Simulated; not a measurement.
# AlN (F-43m): Al_i (4-fold void), q = +2, part 2 of 2

Wanted: the geometry of Al_i (4-fold void) at charge +2 in AlN (F-43m), and the states that it brings. We take a cell of 54 host atoms with 1 Al put in.

Plane-wave PAW DFT, r2SCAN and PBEsol; relaxation and single points of a defect supercell at fixed charge in a uniform background.

So far: Set-up; Relaxing the atoms, r2SCAN.

## (2) Relaxing the atoms, r2SCAN (continued)

Level of this step: plane-wave PAW DFT, r2SCAN; relaxation of all atoms of a defect supercell at fixed charge in a uniform background; PAW set soft_1.

Relaxation path:

```tsv
step	energy less that of the first step (eV)	largest force component (eV/Å)
1	0.0000	9.2125
2	-7.6031	3.1941
3	-9.0584	1.5520
4	-9.3272	0.8967
5	-9.7349	0.7924
6	-9.8945	0.3876
7	-9.9308	0.3427
8	-9.9312	0.6813
9	-10.0101	0.5000
10	-10.0913	0.3823
11	-10.1322	0.5928
12	-9.9329	1.1889
13	-10.2006	0.1370
14	-10.1953	0.2041
15	-10.2053	0.1036
16	-10.2072	0.0484
17	-10.2075	0.0099
18	-10.2075	0.0099
```

Relaxation steps 12, 14 were tried and not accepted.

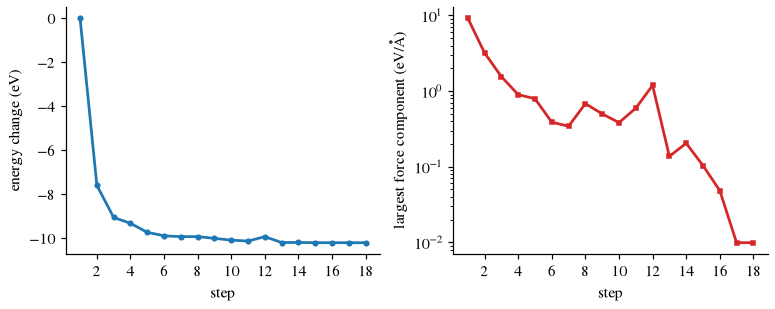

Energy and largest force along the relaxation.

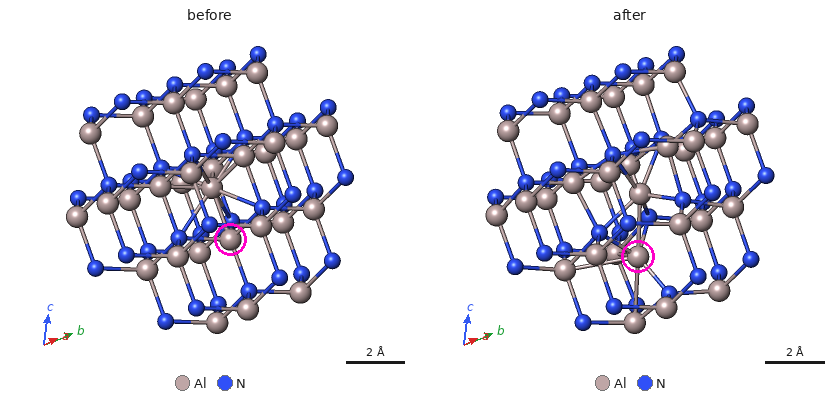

Before and after: the atoms that start within 5 Å of the centre. Al19, which moves most, is ringed if it is among them.

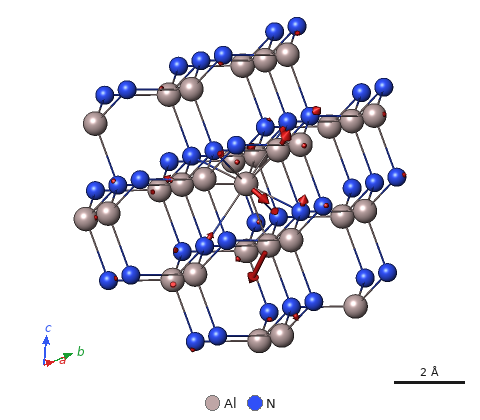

Displacements in the relaxation from the typed sites near the centre, exaggerated; the longest in the cell stands for 0.85 Å.

The atoms that moved most (Å, from the sites as typed, ahead of the random displacement):

```tsv
atom	dx	dy	dz	length
Al19	-0.556	-0.555	-0.318	0.848
Al55	-0.084	-0.084	0.450	0.465
Al21	0.255	0.254	0.166	0.397
N20	0.179	0.179	0.041	0.256
N22	0.124	0.124	0.148	0.230
Al33	-0.031	0.089	-0.169	0.194
Al3	0.089	-0.031	-0.169	0.194
N32	0.162	0.024	0.003	0.163
```

The largest force component ends at 0.0099 eV/Å, within the tolerance of 0.02 eV/Å. The energy fell by 10.21 eV, counted from the randomly displaced start.

Neighbours of Al55 at the end:

```tsv
atom	distance (Å)
N20	1.815
N32	1.992
N2	1.993
N34	2.177
N4	2.178
Al21	2.180
Al19	2.235
Al33	2.368
Al3	2.369
```

## (3) Single point

The relaxed structure is kept and the sampling changed to a 2×2×2 shifted mesh. This run also reports how far each state near the gap is spread, and the spin density at the nuclei.

The sampling is now a 2×2×2 shifted mesh.

The input, qp2_M1.point/input.yaml:

```yaml
crystal:
  checkpoint: "../qp2_M1.relax.run"
  host: checkpoint
total_charge: 2
basis:
  ecutwfc: 500
  xc_grid: 2
hamiltonian:
  xc: r2scan
  pseudopotentials: { kind: paw, paw: { folder: soft_1 } }
kpoints:
  mp_grid: { grid: [2, 2, 2], shift: [0.5, 0.5, 0.5] }
magnetization:
  spin_polarized: true
  initial_magnetization: 1
  spin_locking: { lock_magnetization: hard }
scf:
  occupations: { method: fermi_dirac, width: 0.01 }
  max_iter: 100
output:
  forces: true
  eigenvalues: true
  charged_corrections:
    epsilon: 4.64
    static_epsilon: 8.51
    defect_position: [0.25, 0.916667, 0.25]
  eigenstates: { localisation: true }
  populations: true
  efg: {}
checkpoint:
  read: "../qp2_M1.relax.run"
  write: "../qp2_M1.point.run"
  compress: false
  write_wavefunctions: false
  write_every: 100000
```

On the command line:

```
dft run input.yaml --threads 4 --pin off --max-ram 7536MiB --backend cpu --events-out ev --progress --plain --runs-dir out
```

Numbers of over 12 decimals in the logs are rounded to 6 here.

The program printed:

```text
[...]
crystal.checkpoint: the structure is that of <dir>, a `relax` run, at its step 18: its result, under r2scan at a charge of 2 e; 55 atoms read, 0 with a starting moment; crystal.structure_sha256 for this input is
[...]
Crystal: 55 atoms, lattice volume = 563.102 Å³
Basis set: ecut = 500 eV, 14331 PW (Γ), exchange–correlation on 144×144×144 points (8 copies of the dense FFT grid, shifted against one another)
Bands: 164, of which v1, the nominal top of the filled ones, is band 109 counted from 1 (108 counted from 0)
Symmetry: 1 space group operations
[...]
k-points: 4 of 8 (time reversal used)
[...]
Stability of the state it starts from, as read at its close in the collinear treatment: not read, because the mixer in use, unlike msr1, does not test its closes by its own steps (another_mixer); its run was given moments
Starting moments: Σ|m| = 1 μB on 55 of 55 sites; this step starts from the density that it was given
[...]
SCF iter  10: F=-25619.060860 eV  HF=-25619.060860 eV  |F-HF|=7.17e-10  |Δ(HF+E_count)|=   9.97e-9  Δρ=7.91e-7 (↑7.91e-7 ↓7.61e-7)  dr2=9.05e-9  dr2_τ=1.30e-10  dr2_m=3.54e-10  M=1.000 μB ∫|m|=1.085 μB  ethr=2.56e-11  ⟨swp⟩=3.0  Hψ=2803  notcnv=0
SCF 1 converged in 10 iterations: F = -25619.060860 eV  dr2 = 9.05e-9
[...]
this state was not tested for a lower state beside it, because the mixer in use, unlike msr1, does not test its closes by its own steps (another_mixer; see scf.mixing.algorithm and scf.lower_state_search)
SCF converged after 10 iterations
Magnetization: 1.0000 μB (109.0000 up, 108.0000 down)
Absolute magnetization: 1.0907 μB (∫|ρ↑−ρ↓|, with the PAW one-centre terms)
[...]
Per-site moments (μB) at R_I (Å): [(0.00626198, 0.772562), (0.030148, 0.774970), (0.00103627, 0.728829), [... 52 left out ...]
Free energy (F): -25619.060860 eV
[...]
Internal energy: -25619.060860 eV  (E = F + TS)
E sigma→0 (E₀):  -25619.060860 eV
Fermi energy:    10.462877 (↑ 10.615389, ↓ 9.020216) eV
[...]
--- Forces (eV/Å), atoms counted from 1 ---
  atom   1  Al     0.11012718    -0.01894131    -0.02283117
  atom   2  N     -0.02819551    -0.10754542    -0.01051163
  atom   3  Al     0.07155603     0.02194711    -0.01187582
  atom   4  N      0.02641563    -0.01293001    -0.00384678
  [... 11 atoms left out ...]
  atom  16  N     -0.01518021    -0.01575453    -0.02553849
  [... 3 atoms left out ...]
  atom  20  N     -0.10087428    -0.10083244    -0.04362658
  atom  21  Al     0.07832879     0.08010773     0.02624706
  [... 10 atoms left out ...]
  atom  32  N     -0.10899453    -0.02774695    -0.01188050
  atom  33  Al     0.02093770     0.07167717    -0.00966479
  atom  34  N     -0.01292581     0.02523876    -0.00316110
  [... 20 atoms left out ...]
  atom  55  Al     0.00503488     0.00376710     0.04189135
  max |Σ_I F_I| component: 3.98e-3 eV/Å
--- PAW observables at the nuclei: V_zz in 10²¹ V/m², potentials from the cell's mean, atoms counted from 1 ---
  [... 2 lines on atoms farther from the defect left out ...]
  atom   2  N  V_zz =    +1.653317   η = 0.9799   by run symmetry: allowed
            electrostatic potential = -515.840718 V   contact ρ = 1411.518103 e/Å³   contact ρ_s (e/Å³): all electrons +0.359895, valence +0.389581
  atom   3  Al V_zz =    -4.472105   η = 0.4606   by run symmetry: allowed
[...]
atom   4  N  V_zz =    -1.770772   η = 0.9105   by run symmetry: allowed
[...]
atom  16  N  V_zz =    +1.039983   η = 0.6252   by run symmetry: allowed
[...]
atom  20  N  V_zz =    +1.137056   η = 0.4389   by run symmetry: allowed
[...]
atom  21  Al V_zz =    -5.499761   η = 0.2088   by run symmetry: allowed
[...]
atom  32  N  V_zz =    +1.651336   η = 0.9814   by run symmetry: allowed
[...]
atom  33  Al V_zz =    -4.475785   η = 0.4615   by run symmetry: allowed
[...]
atom  34  N  V_zz =    -1.771938   η = 0.9089   by run symmetry: allowed
[...]
atom  55  Al V_zz =    -2.736408   η = 0.1357   by run symmetry: allowed
[...]
--- Charged-cell corrections in eV (Makov–Payne, q = +2.000 e, ε = 4.640 of the electrons, 8.510 with the ions) ---
[...]
E_corr1          = +2.170906  (monopole, q²α_M/2εL)
  F Makov-Payne    = n/a  (the rows are of the electrons' constant alone; dft place-levels tells what screens the charge)
[...]
--- Band table (eV; the first three rows and the last of 8) ---
[...]
[... further k-points left out ...]
--- Löwdin populations: 55 sites ---
  site symbol       q [e]    m [muB]
     0     Al      1.9085     0.0514
     1      N      5.9821     0.0394
     2     Al      1.8737     0.0084
     3      N      5.9758     0.0025
  [... 11 atoms left out ...]
    15      N      5.9983     0.0011
  [... 3 atoms left out ...]
    19      N      6.0223    -0.0002
    20     Al      1.8685     0.0033
  [... 10 atoms left out ...]
    31      N      5.9821     0.0394
    32     Al      1.8736     0.0084
    33      N      5.9758     0.0025
  [... 20 atoms left out ...]
    54     Al      1.8936     0.0065
  spilling = 0.008549 (of n_electrons = 217.000000)
```

Elapsed: 90 s, on 4 threads of Arm Neoverse V2, shared host; peak memory 2.9 GiB.

The column dr2 measures how far the density is from self-consistency, as an energy; F and HF (Harris–Foulkes) agree once it is small.

Under r2SCAN at a 2×2×2 shifted mesh the largest force component on this structure is 0.11 eV/Å, so it isn't at rest in these settings.

States next to the filling edge at the first k-point, on the run's own zero (eigenstates.tsv). The participation number counts the atoms that a state is spread over, of 55; bands count from 0.

```tsv
spin	band	energy (eV)	occupation	participation	largest share on	share
down	102	6.636	1.00	27.2	N8	0.06
down	103	6.676	1.00	27.3	N30	0.07
down	104	6.690	1.00	23.4	N20	0.10
down	105	6.705	1.00	28.0	N46	0.08
down	106	6.920	1.00	23.5	N48	0.10
down	107	6.951	1.00	24.2	N48	0.10
down	108	11.463	0.00	19.9	Al19	0.16
down	109	11.826	0.00	38.4	Al55	0.07
down	110	12.058	0.00	46.8	Al33	0.04
down	111	12.072	0.00	46.5	Al3	0.04
down	112	12.433	0.00	35.2	Al19	0.09
up	103	6.664	1.00	27.5	N30	0.06
up	104	6.678	1.00	21.4	N20	0.12
up	105	6.690	1.00	29.6	N46	0.08
up	106	6.904	1.00	24.2	N48	0.09
up	107	6.940	1.00	23.7	N48	0.10
up	108	9.804	1.00	9.6	Al19	0.26
up	109	11.789	0.00	35.1	Al55	0.09
up	110	12.011	0.00	45.1	Al33	0.04
up	111	12.047	0.00	46.7	Al3	0.04
up	112	12.221	0.00	45.0	Al21	0.05
up	113	12.668	0.00	50.8	Al55	0.03
```

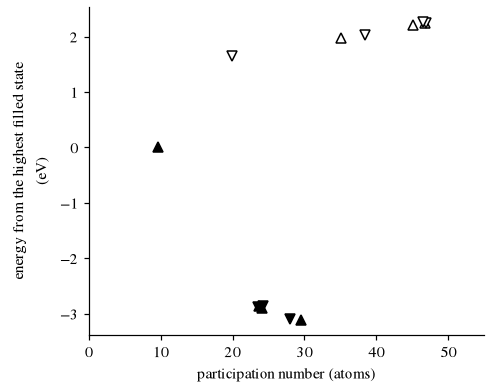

States next to the filling edge at the first k-point: energy against spread. Filled marks are occupied, open marks empty; triangles up and down are the spins.

Under r2SCAN at the first k-point of a 2×2×2 shifted mesh, the highest filled state is spin up, spread over 10 of 55 atoms, and the lowest empty one, 1.66 eV above it, is spin down, spread over 20 of 55 atoms.

Valence electrons by atom (Löwdin), nearest atoms first, with the excess over far atoms of the same element, which can also hold differences between inequivalent host sites (the log counts sites from 0):

```tsv
atom	distance from the centre (Å)	electrons	excess
Al55	0.47	1.894	0.034
N32	2.02	5.982	-0.048
N2	2.02	5.982	-0.048
N34	2.05	5.976	-0.055
N4	2.05	5.976	-0.055
Al33	2.06	1.874	0.014
Al3	2.06	1.874	0.014
N16	2.20	5.998	-0.032
```

The largest moments in the atoms' spheres: Al19 0.04, N36 0.04, N6 0.04, N24 0.03, N14 0.03, N32 0.03 μB.

Isotropic hyperfine couplings from the contact spin densities (Fermi contact term with core polarisation, no dipolar part), the largest:

```tsv
atom	isotope	distance from the centre (Å)	contact spin density (e/Å³)	A (MHz)
Al19	27Al	2.46	2.66	459.6
N36	14N	4.82	0.503	24.1
N6	14N	4.82	0.503	24.1
N24	14N	3.93	0.361	17.3
N32	14N	2.02	0.360	17.2
N2	14N	2.02	0.360	17.2
N14	14N	3.85	0.313	15.0
Al35	27Al	3.61	0.0846	14.6
Al5	27Al	3.61	0.0846	14.6
Al55	27Al	0.47	0.0683	11.8
```

## (4) Single point, PBEsol

PBEsol on the same structure is run to see how far the result rests on the functional, though not on the errors that semilocal functionals share.

The input, qp2_M1.pbesol/input.yaml:

```yaml
crystal:
  checkpoint: "../qp2_M1.relax.run"
  host: checkpoint
total_charge: 2
basis:
  ecutwfc: 420
  xc_grid: 2
hamiltonian:
  xc: pbesol
  pseudopotentials: { kind: paw, paw: { folder: soft_1 }, xc_functional: pbe }
kpoints:
  mp_grid: { grid: [2, 2, 2], shift: [0.5, 0.5, 0.5] }
magnetization:
  spin_polarized: true
  initial_magnetization: 1
  spin_locking: { lock_magnetization: hard }
scf:
  occupations: { method: fermi_dirac, width: 0.01 }
  max_iter: 100
output:
  forces: true
  eigenvalues: true
  charged_corrections:
    epsilon: 4.64
    static_epsilon: 8.51
    defect_position: [0.25, 0.916667, 0.25]
checkpoint:
  write: "../qp2_M1.pbesol.run"
  compress: false
  write_wavefunctions: false
  write_every: 100000
```

The program printed:

```text
[...]
Crystal: 55 atoms, lattice volume = 563.102 Å³
Basis set: ecut = 420 eV, 10969 PW (Γ), exchange–correlation on 128×128×128 points (8 copies of the dense FFT grid, shifted against one another)
Bands: 164, of which v1, the nominal top of the filled ones, is band 109 counted from 1 (108 counted from 0)
Symmetry: 1 space group operations
[...]
k-points: 4 of 8 (time reversal used)
[...]
Starting moments: Σ|m| = 1 μB on 55 of 55 sites
[...]
SCF iter   1: F=—  HF=-25037.749556 eV  |F-HF|=—  |Δ(HF+E_count)|=         —  Δρ=7.04e-2 (↑7.01e-2 ↓7.04e-2)  dr2=1.36e2  dr2_m=1.19e-1  M=1.000 μB ∫|m|=1.005 μB  β_m=0.30  ethr=3.10e-3  ⟨swp⟩=5.2  Hψ=5354  notcnv=0  defer=260
[...]
--- Forces (eV/Å), atoms counted from 1 ---
  atom   1  Al     0.26816637    -0.12862918    -0.13622029
  atom   2  N     -0.10549819    -0.18482910    -0.04526543
  atom   3  Al     0.10335333     0.03959716    -0.06256758
  atom   4  N     -0.01875120    -0.01293478     0.01604371
  [... 11 atoms left out ...]
  atom  16  N     -0.02753706    -0.02826268    -0.01633743
  [... 3 atoms left out ...]
  atom  20  N     -0.11862062    -0.11860257     0.04087776
  atom  21  Al     0.15212975     0.15374491    -0.02743691
  [... 10 atoms left out ...]
  atom  32  N     -0.18639285    -0.10494813    -0.04673126
  atom  33  Al     0.03868323     0.10347212    -0.06050523
  atom  34  N     -0.01285761    -0.01985838     0.01678923
  [... 20 atoms left out ...]
  atom  55  Al     0.01894469     0.01759527    -0.04715639
  max |Σ_I F_I| component: 1.10e-5 eV/Å
[...]
E_corr1          = +2.170906  (monopole, q²α_M/2εL)
[...]
--- Band table (eV; the first three rows and the last of 8) ---
[...]
[... further k-points left out ...]
[key lines of the parts left out:]
SCF converged after 10 iterations
Magnetization: 1.0000 μB (109.0000 up, 108.0000 down)
Free energy (F): -24995.462608 eV
Fermi energy:    10.152672 (↑ 10.375097, ↓ 8.777199) eV
```

It took 44 s on 4 threads; peak memory 2.1 GiB.

Under PBEsol at a 2×2×2 shifted mesh the largest force component on this structure is 0.27 eV/Å, so it isn't at rest in these settings. Filled and empty levels lie 0.58 eV apart.

The atoms' spheres hold 0.27 of the 1 μB, none over 0.04 μB.

From the caveats of place-levels on the r2SCAN run of this state at a 2×2×2 shifted mesh, each cut to its opening words:

- charge +2 (1 μB): it parts from the run at its places by a charge that spreads by about 2.8 Å along one vector (1.3 Å or more is wide), by its potential at epsilon 4.64, taken [...]
- charge +2 (1 μB): its alignment with the host at atomic sites is doubtful: the mean over the far sites moves by -0.0689 eV from their farther parts to their nearer, more than [...]
- charge +2 (1 μB): its sublattices stand up to 0.0058 Å off the host's, which by the two runs' forces adds about +0.02 eV to its energy against the host's, and moves the band [...]
- charge +2 (1 μB): flagged: stability check not made

## (5) Results

| Item | Value |
| --- | --- |
| charge | +2 |
| total moment | 1.00 μB, locked in the input |
| energy gained in the first finished relaxation of this state as set up | 10.21 eV, from the start as set up |
| largest displacement from the places given at the start (r2SCAN) | 0.85 Å |
| neighbours of Al55 (r2SCAN) | N 1.81, N 1.99, N 1.99, N 2.18, N 2.18, Al 2.18, Al 2.24 Å |
| highest filled state at the first k-point | spin up, spread over 10 of 55 atoms |
| lowest empty state at the first k-point | 1.66 eV above it, spin down, spread over 20 of 55 atoms |

In words: At charge +2 the cell relaxes by 10.21 eV from its start (a figure that depends in part on that start) in its first finished relaxation; after the last one (r2SCAN) atoms stand up to 0.85 Å from the places given at the start; at the first k-point the highest filled state is spread over 10 of 55 atoms and the lowest empty one lies 1.66 eV above it. place-levels (r2SCAN) holds charge +2 at 1 μB, and puts (+3/+2) at 2.69 eV and (+2/+1) at 4.35 eV (no change of the lowest state) above the valence top, with a gap of 3.92 eV. The energy fell by 10.208 eV from the randomly displaced start; against the sites as typed, Al19 ends farthest off, by 0.85 Å. Under r2SCAN at a 2×2×2 shifted mesh the largest force component on this structure is 0.11 eV/Å, so it isn't at rest in these settings. Against a neutral run at the same places, place-levels reads the difference in charge as wide (2.80 Å where it is widest against the cell, wide from 1.31 Å); the carrier so read can be that of either run. Under r2SCAN the spin or a carrier reads as spread out; as far as it is, those hyperfine couplings shrink as the cell grows and aren't those of a centre alone. What this leaves open: r2SCAN makes the gap too small and tends to spread out bound carriers; force components of up to 0.11 eV/Å remain in a run at the final settings.

[Logs are printed without paths, hosts, clocks, repeated set-up lines and the standing remarks that a program may print on its own settings, such as how far it seeks lower states.]

[Hosts, paths, dates, database ids (printed as entryN), source tags and the programs' standing remarks are cut or masked in the printed files.]

[A defect's name tells the site on which it was built; relaxed atoms can leave that site.]

[For some hosts the program warned that the k-mesh of the response run may be too coarse for force constants and the static dielectric constant; such warnings are not shown here.]
